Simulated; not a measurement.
# Neighbours in MgCdTe₂, shell by shell

MgCdTe₂ in the tetragonal space group P4̄m2, a = 4.580 Å and c = 6.436 Å. The picture shows the structure after relaxing cell and atoms with PBEsol.

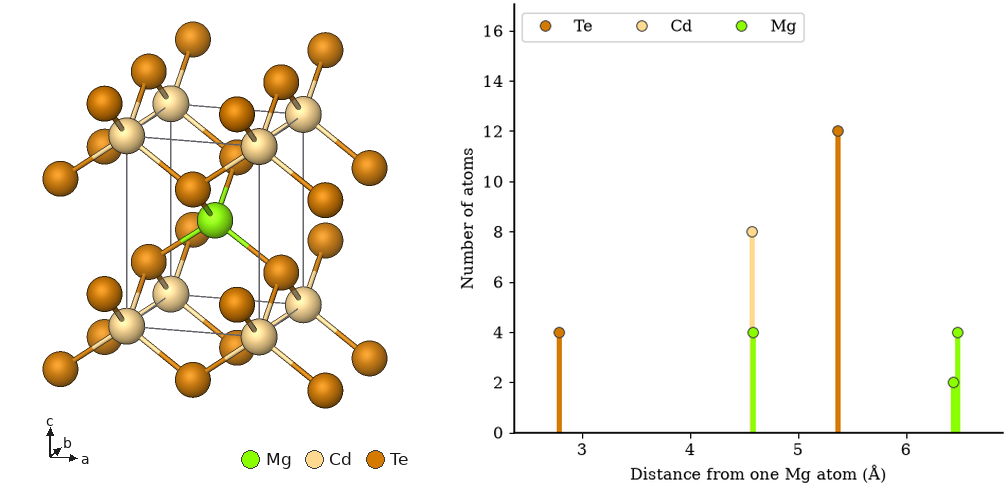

Counting outward from one Mg, the atoms come in shells: 4 Te at 2.79 Å, 8 Cd at 4.57 Å, 4 Mg at 4.58 Å and 12 Te at 5.36 Å. These are the distances at which a pair distribution function of the crystal peaks. The nearest other Mg atoms lie 4.58 Å away, 1.64 times as far as the first shell.

| distance (Å) | element | atoms |
| --- | --- | --- |
| 2.786 | Te | 4 |
| 4.566 | Cd | 8 |
| 4.580 | Mg | 4 |
| 5.362 | Te | 12 |
| 6.436 | Mg | 2 |
| 6.478 | Mg | 4 |

Whether MgCdTe₂ takes this structure at room conditions isn't tested here.

Cost of the run (cell relaxation, PBEsol, MgCdTe2, 4 atoms, k-mesh 6×6×4, cutoff 420 eV): 14 s of wall time on 4 threads of Intel Xeon Platinum 8488C (Sapphire Rapids), shared host.
